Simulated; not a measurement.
# Atoms in ZnCdSeS

ZnCdSeS (space group P3m1, No. 156), with a = 4.011 Å and c = 6.722 Å. This is the relaxed structure, by PBEsol.

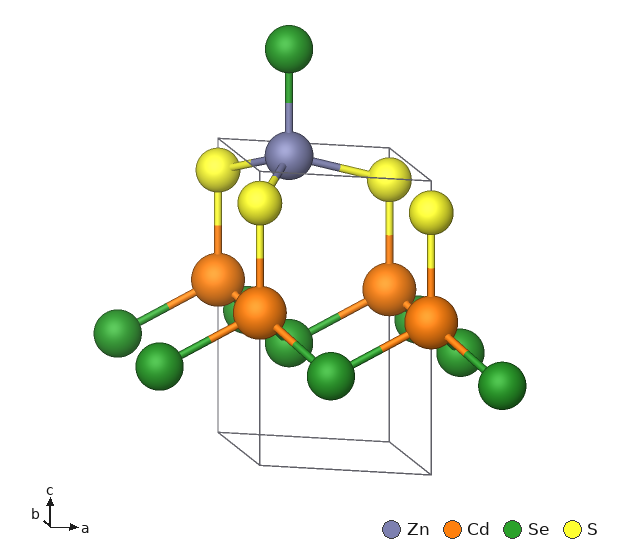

The frame is the conventional cell. Atoms beyond the cell are drawn where they complete the neighbours of those inside.

**How many S or Se atoms surround each Zn, and how are they arranged?** Three S and one Se, at the corners of a tetrahedron, 2.41–2.44 Å away.

**How many S or Se atoms surround each Cd, and how are they arranged?** Three Se and one S, at the corners of a distorted tetrahedron, 2.51–2.57 Å away.

The run says nothing on whether this crystal structure is the stable one.

Cost of the run (cell relaxation, PBEsol, ZnCdSeS, 4 atoms, k-mesh 12×12×6, cutoff 420 eV): 26 s of wall time on 2 threads of Intel Xeon 6975P-C (Granite Rapids), shared host.
